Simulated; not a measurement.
## Cu: single-point calculation

- system: Cu (Fm-3m, 1 atom in the cell)
- method: DFT, PBE, plane waves, PAW, no spin polarisation

The structure derives from an entry of the Crystallography Open Database. Figures and captions count atoms from 1; the log counts them from 0 in places.

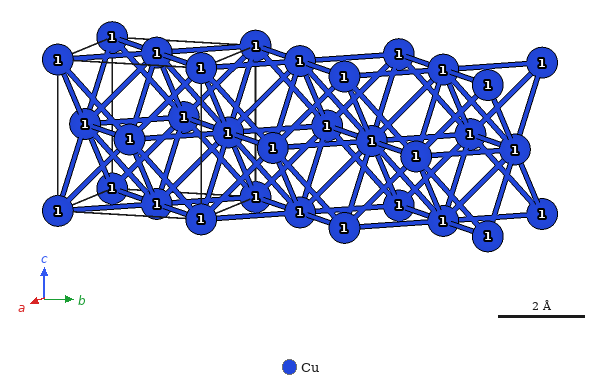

*The structure as given in the input (ball-and-stick view of the cell 4 times as large as that of the calculation, set on its symmetry axes, repeated 1 × 3 × 1, seen slightly off an axis; atoms are numbered from 1 in the order of the input).*

Near neighbours in the crystal (not all of them lie inside the picture): Cu has 12 Cu at 2.53 Å.

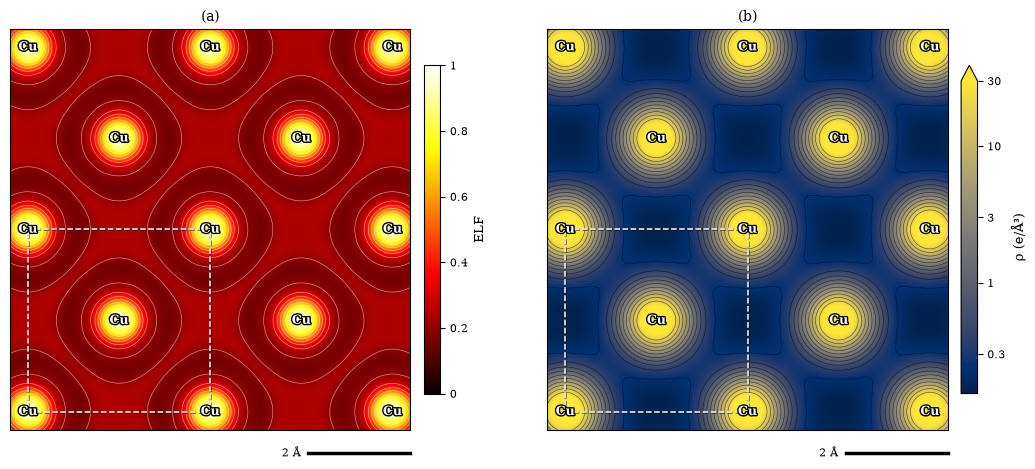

*(a) electron localisation function; (b) valence electron density on the (100) plane of the conventional cell.*

The section cuts through Cu sites. Cu–Cu (2.53 Å): ρ at the midpoint is about 0.28 e/Å³; the ELF is about 0.20 at the midpoint (no shared electron pair). Away from the nuclei the density in this plane falls to 0.15 e/Å³ at its lowest. The strong features right at Cu lie inside the PAW spheres (semicore, d or f shells) and say nothing about bonding. The fields are those of the smooth PAW valence density.

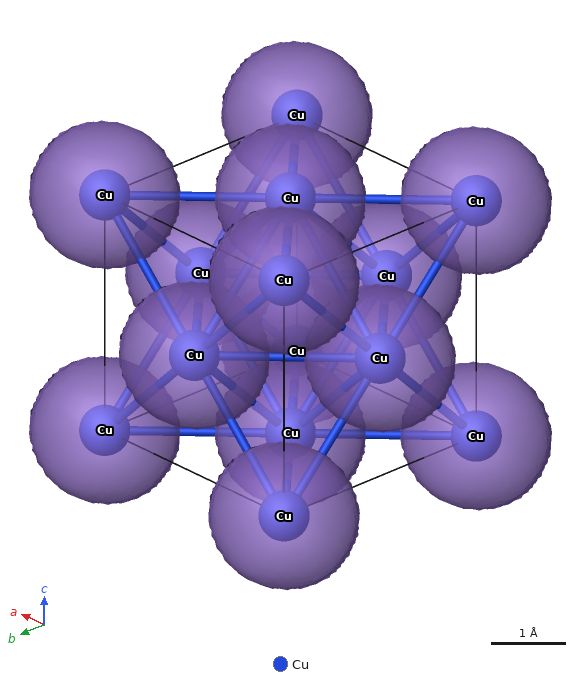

*Isosurface of the valence charge density (pseudo) at 0.4 e/Å³ (purple), seen at an oblique angle. Sticks mark near contacts. The outline is the cell set on symmetry axes.*

At this value the density breaks into separate islands; it holds about 90 % of the electrons treated as valence (semicore included). It is pinched off along the Cu–Cu (2.53 Å) contacts. On the grid the lowest density along these lines, outside the cores, is 0.28 e/Å³ (Cu–Cu, 2.53 Å).

The input that produced these results follows, with the program's output.

**Input file**
```yaml
crystal:
  lattice:
    - [0.0, 1.7892411759, 1.7892411759]
    - [1.7892411759, 0.0, 1.7892411759]
    - [1.7892411759, 1.7892411759, 0.0]
  atoms:
    - { symbol: Cu, position: [0.0, 0.0, 0.0] }
kpoints:
  mp_grid: { grid: [19, 19, 19] }
scf:
  occupations: { method: fermi_dirac, width: 0.08 }
  lower_state_search: light
hamiltonian:
  xc: pbe
  pseudopotentials: { kind: paw }
output:
  forces: true
  stress: true
  eigenvalues: true
  efg: { contact_densities: true }
  write_density: true
  write_potential: true
  elf: true
  volumetric_format: npy
```

Launch command:
```bash
dft run input.yaml --threads 1 --pin off --max-ram 2048MiB --backend cpu --events-out ev --progress --plain --runs-dir out
```

**The program's output**
```
Engine: dft, x86_64-unknown-linux-gnu
Pseudopotentials: kind: paw
Pseudopotential: Cu, paw, valence charge 19, recommended cutoff 420 eV (normal), Cu.paw
Functional definition: PBE
  parameter kappa = 0.804
  parameter beta = 0.06672455060314922
  exchange = pbe_x(kappa = kappa, mu = beta*pi^2/3)
  correlation = pbe_c(beta = beta)
Crystal: 1 atoms, lattice volume = 11.456 Å³
Basis set: ecut = 420 eV, 229 PW (Γ), exchange–correlation on 36×36×36 points (8 copies of the dense FFT grid, shifted against one another)
Bands: 14, of which v1, the nominal top of the filled ones, is band 10 counted from 1 (9 counted from 0)
Symmetry: 48 space group operations
Space group: Fm-3m (ITA 225), of the structure as read, at distance tolerance 2.3e-5 Å
k-points: 220 of 6859
Non-local potential: Cu, projectors of the file, l = 0: 3, l = 1: 2, l = 2: 3, l = 3: 1
PAW form: soft (Blöchl's): semilocal exchange-correlation on the pseudo side does not see the compensation charge
PAW one-centre angular grid: Cu, 590 points (default); XC on 64 Gauss nodes
Initial density: superposition of atomic densities (neutral atoms: chi_scale 0, normalization atom), corrected by the library's trained network
Initial wavefunctions: pseudopotential atomic-orbital guess
Functional: x = pbe(κ = 0.804, μ = 0.2195149727645171), c = pbe(β = 0.06672455060314922)
SCF iter   1: F=—  HF=-6625.166456 eV  |F-HF|=—  |Δ(HF+E_count)|=         —  Δρ=7.57e-4  dr2=1.53e-5  ethr=1.77e-3  ⟨swp⟩=5.4  Hψ=15470  notcnv=0
preconditioner: auto → none  [metal: Δε(μ)=0.024 eV  Ē_g=17.400 eV  σ=0.080 eV  W_gap=0.08  n_scr=0 (ndim 8)  ℏωp=36.4 eV  f_vac=0.000  D(μ)=0.34/eV (n_scr^D=0)]
SCF iter   2: F=—  HF=-6625.166577 eV  |F-HF|=—  |Δ(HF+E_count)|=   1.21e-4  Δρ=3.88e-4  dr2=3.91e-6  ethr=8.06e-8  ⟨swp⟩=3.1  Hψ=7774  notcnv=0
SCF iter   3: F=—  HF=-6625.166591 eV  |F-HF|=—  |Δ(HF+E_count)|=   1.46e-5  Δρ=9.07e-5  dr2=3.97e-7  ethr=2.06e-8  ⟨swp⟩=2.0  Hψ=4268  notcnv=0
iter 4 did not close the SCF: its close was put off for the readings that it lacked (scf_convergence_deferred on its scf_iter line)
SCF iter   4: F=-6625.166591 eV  HF=-6625.166591 eV  |F-HF|=2.17e-8  |Δ(HF+E_count)|=   4.23e-8  Δρ=1.88e-5  dr2=1.22e-8  ethr=2.09e-9  ⟨swp⟩=2.3  Hψ=4619  notcnv=0
iter 5 did not close the SCF: its close was put off for the readings that it lacked (scf_convergence_deferred on its scf_iter line)
SCF iter   5: F=-6625.166591 eV  HF=-6625.166591 eV  |F-HF|=1.91e-9  |Δ(HF+E_count)|=   2.27e-8  Δρ=2.58e-6  dr2=2.29e-10  ethr=6.42e-11  ⟨swp⟩=2.2  Hψ=4089  notcnv=0
SCF iter   6: F=-6625.166591 eV  HF=-6625.166591 eV  |F-HF|=2.00e-11  |Δ(HF+E_count)|=  8.09e-11  Δρ=2.20e-7  dr2=1.83e-12  ethr=1.21e-12  ⟨swp⟩=4.4  Hψ=15248  notcnv=0
SCF 1 converged in 6 iterations: F = -6625.166591 eV  dr2 = 1.83e-12
  greatest PAW one-centre occupation: 1.000 electrons in one spin orbital (limit 2), on the Cu atom at site 0 (counted from 0), in its partial waves of l = 0
SCF converged after 6 iterations
Free energy (F): -6625.166591 eV
Harris-Foulkes:  -6625.166591 eV  (|F-HF|=2.00e-11)
Internal energy: -6625.159566 eV  (E = F + TS)
E sigma→0 (E₀):  -6625.163078 eV
Entropy (-TS):   -0.007025 eV (-7.025 meV/atom)
Fermi energy:    17.489711 eV
--- Per-component energies (eV) ---
  E_band       = -348.385546
  E_kinetic    = 300.345110
  E_local      = -3993.811924  (includes V_loc(G=0)·N_el)
  E_nonlocal   = 389.319931
  E_hartree    = 1761.285905
  E_xc         = -89.877841
  E_vxc        = -116.009879  (∫ρ·V_xc dr)
  E_paw        = -1662.327711  (= ΣΔE_a)
  E_vpaw       = -450.800757  (= ΣTr[D̂ρ^β])
  E_aug_tail   = 0.000268  (compensation charges beyond the density's cutoff)
  E_ewald      = -3330.093302
  E_smearing   = -0.007025  (= −TS)
  E_closure    = 0.000000  (closes the sum)
  Σ components = -6625.166591   (vs F -6625.166591, Δ=0.00e0)
--- Forces (eV/Å), atoms counted from 1 ---
  atom   1  Cu    -0.00000000     0.00000000     0.00000000
  max |Σ_I F_I| component: 1.56e-31 eV/Å
--- Stress (GPa, compression-positive) ---
        6.631485       0.000000       0.000000
        0.000000       6.631485      -0.000000
        0.000000      -0.000000       6.631485
  P = ⅓ Tr σ = 6.6315 GPa (66.315 kbar)
--- PAW observables at the nuclei: V_zz in 10²¹ V/m², potentials from the cell's mean, atoms counted from 1 ---
  atom   1  Cu V_zz =    +0.000000   η = 0.0000   by run symmetry: forbidden
            electrostatic potential = -3762.435283 V   contact ρ = 147563.073548 e/Å³
--- Band table (eV; the first three rows and the last of 220) ---
  k-point 0: bands = ["-95.2240", "-52.5278", "-52.5278", "-52.5278", "7.7874", "14.3322", "14.3322", "14.3322", "15.2057", "15.2057", "40.2876", "43.0227", "43.0227", "43.0227"]
  k-point 1: bands = ["-95.2236", "-52.5311", "-52.5283", "-52.5283", "7.8908", "14.3092", "14.3526", "14.3526", "15.1975", "15.1975", "39.7390", "41.7011", "42.6863", "42.6863"]
  k-point 2: bands = ["-95.2223", "-52.5406", "-52.5297", "-52.5297", "8.1979", "14.2458", "14.4066", "14.4066", "15.1797", "15.1797", "37.5380", "41.0449", "42.0519", "42.0519"]
  k-point 219: bands = ["-95.2030", "-52.6109", "-52.6063", "-52.5738", "13.1474", "13.6761", "13.8892", "15.1640", "15.9454", "23.4026", "23.6158", "25.9762", "26.9696", "44.7897"]
```

**Summary**

- outcome: converged
- space group (tolerance 0.01 Å): Fm-3m (225)
- electrons treated: 19
- free energy: −6625.1666 eV
- Fermi energy: 17.490 eV
- pressure: 6.63 GPa
- largest force (length of the vector): under 0.001 eV/Å
- hardware: 1 thread of Intel Xeon @ 2.50GHz (Skylake/Cascade Lake), 64 GiB of memory available, shared host
- wall time: 4.9 s
- peak memory: 0.41 GiB

**Notes**

Settings chosen away from the usual ones: scf.lower_state_search = "light". The cell is under a pressure of 6.6 GPa at this level, so it is not at its equilibrium volume.
